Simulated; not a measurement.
# KBr: convergence and level of theory in optics

Aim: to see which settings the spectrum of KBr depends on, and what each costs.

Method: DFT, PBE, plane-wave PAW, default files, scalar-relativistic, independent-particle optical response without local fields.

**1. Set-up**

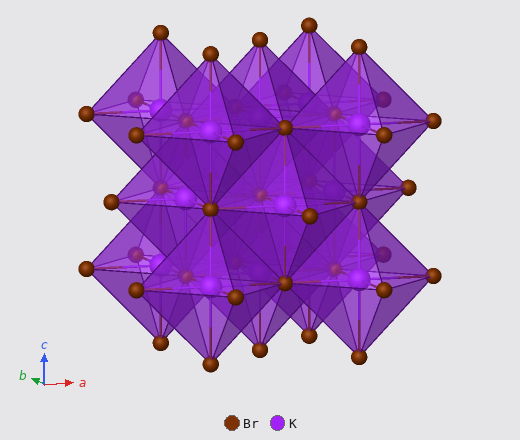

The starting structure, seen slightly off an axis (bromine brown, potassium purple). This picture shows the conventional cell, with its axes. Some periodic images of atoms are drawn too.

**2. Spectrum**

The spectrum is a sum over vertical transitions between filled and empty bands at the fixed density, so many empty bands are needed.

The input, input.yaml:

```yaml
crystal:
  lattice:
    - [0.0, 3.3, 3.3]
    - [3.3, 0.0, 3.3]
    - [3.3, 3.3, 0.0]
  atoms:
    - { symbol: Br, position: [0.5, 0.5, 0.5] }
    - { symbol: K, position: [0.0, 0.0, 0.0] }
kpoints:
  mp_grid: { grid: [6, 6, 6] }
scf:
  occupations: { method: fixed }
hamiltonian:
  xc: pbe
  pseudopotentials: { kind: paw }
output:
  optics:
    e_range: [0, 20]
    de: 0.05
    sigma: 0.1
    nscf_kmesh: { grid: [8, 8, 8] }
    bands: { spectra_wanted_up_to: 20 }
```

Run with:

```console
dft run input.yaml --threads 4 --pin off --max-ram 8192MiB --backend cpu --events-out ev --progress --plain --runs-dir out
```

Numbers of over 12 decimals in the logs are rounded to 6 here.

The program printed:

```text
[...]
Crystal: 2 atoms, lattice volume = 71.874 Å³
Basis set: ecut = 420 eV, 1411 PW (Γ)
Bands: 12, of which v1, the nominal top of the filled ones, is band 8 counted from 1 (7 counted from 0)
[...]
Space group: Fm-3m (ITA 225), of the structure as read, at distance tolerance 4.2e-5 Å
k-points: 16 of 216
[...]
preconditioner: auto → none  [insulator: Δε(μ)=4.426 eV  Ē_g=14.771 eV  n_scr=14 (ndim 8)  ℏωp=16.4 eV  f_vac=0.056  ε∞_Penn≈2.2]
[...]
SCF 1 converged in 10 iterations: F = -4324.496606 eV  dr2 = 4.18e-15
[...]
SCF converged after 10 iterations
Free energy (F): -4324.496606 eV
[...]
Fermi energy:    1.069191 eV
[...]
(head of the table of spectra)
# eps_inf(xx yy zz) = 2.822817 2.822817 2.822817
# eps_inf_bands = all
# eps_inf_summed_bands(xx yy zz) = 2.814618 2.814618 2.814618
# eps_inf_completed(xx yy zz) = 2.822817 2.822817 2.822817
# k_sum = mesh_cells
# eps2_relative_error = 0.0007
# eps_inf_relative_error = 0.0040
# f_sum_n_eff(xx yy zz) = 13.291573 13.291573 13.291573 of n_electrons = 16.000000
# f_sum_n_eff_momentum_only(xx yy zz) = 13.880108 13.880108 13.880108
# n_bands = 39
# n_bands_set_by = photon_energy
# valid_up_to_ev = 29.388598
# evaluated_top_ev = 61.600000
# all_electron_strengths = true
# band_completion = completed
# lanczos_steps = 5
# wanted_up_to_ev = 20.000000
# change_inside_cells = 0.0001 (estimated)
```

It took 9.6 s on 4 threads of Arm Neoverse N1, shared host; peak memory 0.64 GiB; 35 s of CPU time.

Read-outs, printed or worked out from the files:

```
electronic dielectric constant ε∞, mean over x, y and z (by symmetry where fewer were run) : 2.823
absorption onset, first axis (α over 10⁴ cm⁻¹, or the direct gap if that lies higher)      : 4.435 eV
main peak of Im epsilon, first axis                                                        : 9.246 eV
centre of weight of the strongest loss peak in the window                                  : 11.29 eV
least direct gap on the mesh                                                               : 4.435 eV
bands summed                                                                               : 39
spectra valid up to                                                                        : 29.39 eV
program's estimate of the k-sum error in Im epsilon                                        : 0.07 %
electrons in the f-sum                                                                     : 13.29
```

The Im ε, any direction has structure finer than the step of the table below, so its rows give means over 1 eV, whole bins alone (the curve runs from 0 to 20 eV). Peaks (eV: height): 7.0: 5.03, 9.2: 5.20, 12.4: 1.16, 14.4: 2.24, 14.9: 2.31.

Table of Im ε, any direction by photon energy; means over each step:

```tsv
photon energy (eV)	Im ε, any direction
3	0
4	0.0140
5	0.586
6	1.46
7	4.29
8	2.52
9	3.71
10	3.09
11	1.06
12	0.915
13	0.592
14	0.841
15	1.54
16	0.609
17	0.361
18	0.965
19	0.781
```

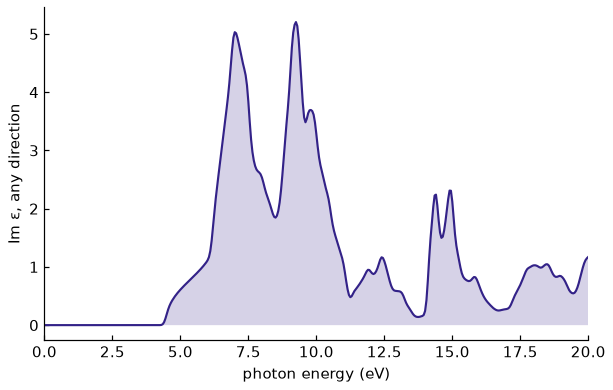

Im ε, any direction against photon energy.

**3. Spin-orbit coupling**

Does spin-orbit coupling matter here? It needs spinor wave functions, so it costs several times more.

This step: DFT, PBE, plane-wave PAW, default files, with spin-orbit coupling, independent-particle optical response without local fields.

input.yaml: that of step 2 with these lines changed.

```diff
@@ -14,3 +14,6 @@
   xc: pbe
-  pseudopotentials: { kind: paw }
+  pseudopotentials: { kind: paw_fr }
+magnetization:
+  noncollinear: true
+  spin_orbit: true
 output:
```

The program printed:

```text
[...]
Crystal: 2 atoms, lattice volume = 71.874 Å³
Basis set: ecut = 420 eV, 1411 PW (Γ)
Bands: 24, of which v1, the nominal top of the filled ones, is band 16 counted from 1 (15 counted from 0)
[...]
k-points: 16 of 216
[...]
SCF 1 converged in 8 iterations: F = -4324.878861 eV  dr2 = 8.65e-12
[...]
SCF converged after 8 iterations
Magnetization: |M| = 0.0000 μB,  M = (+0.0000, +0.0000, +0.0000) μB
[...]
Free energy (F): -4324.878861 eV
[...]
Fermi energy:    1.229417 eV
[...]
(head of the table of spectra)
# eps_inf(xx yy zz) = 2.825874 2.825874 2.825874
# eps_inf_bands = all
# eps_inf_summed_bands(xx yy zz) = 2.817465 2.817465 2.817465
# eps_inf_completed(xx yy zz) = 2.825874 2.825874 2.825874
# k_sum = mesh_cells
# eps2_relative_error = 0.0006
# eps_inf_relative_error = 0.0040
# f_sum_n_eff(xx yy zz) = 13.275982 13.275982 13.275982 of n_electrons = 16.000000
# f_sum_n_eff_momentum_only(xx yy zz) = 13.862653 13.862653 13.862653
# n_bands = 77
# n_bands_set_by = photon_energy
# valid_up_to_ev = 29.265499
# evaluated_top_ev = 61.500000
# all_electron_strengths = true
# band_completion = completed
# lanczos_steps = 5
# wanted_up_to_ev = 20.000000
# change_inside_cells = 0.0001 (estimated)
```

The job ended after 82 s (4 threads; peak memory 1.2 GiB; 5.3 min of CPU time).

Numbers from this step:

| Quantity | Value |
| --- | --- |
| electronic dielectric constant ε∞, mean over x, y and z (by symmetry where fewer were run) | 2.826 |
| absorption onset, first axis (α over 10⁴ cm⁻¹, or the direct gap if that lies higher) | 4.299 eV |
| main peak of Im epsilon, first axis | 7.076 eV |
| centre of weight of the strongest loss peak in the window | 11.32 eV |
| least direct gap on the mesh | 4.275 eV |
| bands summed | 77 |
| spectra valid up to | 29.27 eV |
| program's estimate of the k-sum error in Im epsilon | 0.06 % |
| electrons in the f-sum | 13.28 |

The Im ε has structure finer than the step of the table below, so its rows give means over 1 eV, whole bins alone (the curve runs from 0 to 20 eV). Peaks (eV: height): base run 7.0: 5.03, 9.2: 5.20, 12.4: 1.16, 14.4: 2.24, 14.9: 2.31; spin-orbit coupling 7.1: 4.78, 9.2: 4.71, 14.4: 1.96, 14.9: 2.03.

The runs together. The Im ε by photon energy; means over each step:

```tsv
photon energy (eV)	base run	spin-orbit coupling
3	0	0
4	0.0140	0.0438
5	0.586	0.578
6	1.46	1.54
7	4.29	4.19
8	2.52	2.53
9	3.71	3.66
10	3.09	3.06
11	1.06	1.12
12	0.915	0.913
13	0.592	0.580
14	0.841	0.889
15	1.54	1.50
16	0.609	0.606
17	0.361	0.380
18	0.965	0.947
19	0.781	0.789
```

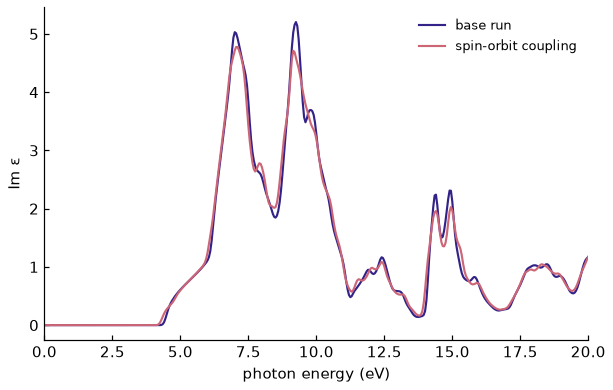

Im ε against photon energy.

ε∞ hardly moves (2.823 to 2.826), the least direct gap goes from 4.44 to 4.27 eV, the onset goes from 4.44 to 4.30 eV and the main peak, at 9.25 eV before, now lies at 7.08 eV (another peak of like height takes the lead), at 8.5 times the base run's time.

**4. Summary of results**

| Quantity | Value |
| --- | --- |
| electronic dielectric constant ε∞, mean over x, y and z (by symmetry where fewer were run) (independent particles) | 2.82 |
| absorption onset, first axis (α over 10⁴ cm⁻¹, or the direct gap if that lies higher) | 4.44 eV |
| main peak of Im epsilon, first axis | 9.25 eV |
| centre of weight of the strongest loss peak in the window, first axis | 11.3 eV |

What this shows: ε∞ changes by under 1 % in “spin-orbit coupling”. Absorption passes 10⁴ cm⁻¹ from the direct gap on, 4.44 eV, in the ultraviolet, so the visible is passed. Excitons and phonon-assisted transitions are missing, and so are local fields; PBE gaps are as a rule too small, which pulls the onset down and ε∞ up. In the base run ε includes the program's bounded estimate of what the bands above those summed add.

[Logs are printed without paths, hosts, clocks, repeated set-up lines and the standing remarks that a program may print on its own settings, such as how far it seeks lower states.]

[Hosts, paths, dates, database ids (printed as entryN), source tags and the programs' standing remarks are cut or masked in the printed files.]
